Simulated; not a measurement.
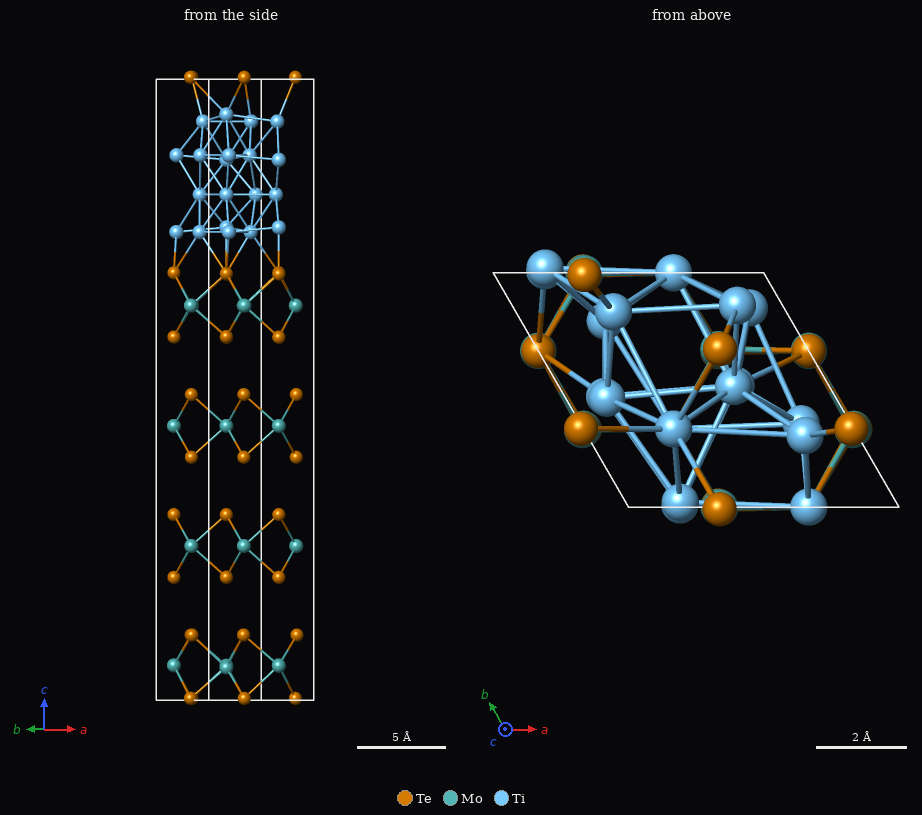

A ball-and-stick picture of a periodic stack of two materials, seen from the side and from above; the box is the simulation cell in a reduced setting, and 1×1 cells are drawn in the plane (a layer on the cell's face shows at both ends).

**Name the layers and the planes on which they meet.**

Te2Mo (0 0 1) (P6_3/mmc, 36 atoms) and Ti (0 0 1) (P6_3/mmc, 16 atoms).

**Give the in-plane cell and the period of the stack.**

The in-plane vectors are 6.02 and 6.02 Å long, those of Te2Mo, to which Ti is strained; the stack repeats after 35.6 Å.

The atoms and the stacking vector were relaxed with the program, DFT LDA, scalar-relativistic, plane waves, PAW, the in-plane cell held. The two parents, named as they started, are listed structures, not always the stable forms, and thin layers can change their stacking on relaxation.

Run time: the LDA cell relaxation behind this (52 atoms in its input) took 30 min of wall time on 8 threads of Intel Xeon Platinum 8259CL (Skylake/Cascade Lake), with a peak memory of 15 GiB. The host was shared, so the time is rough. The program was a development build.
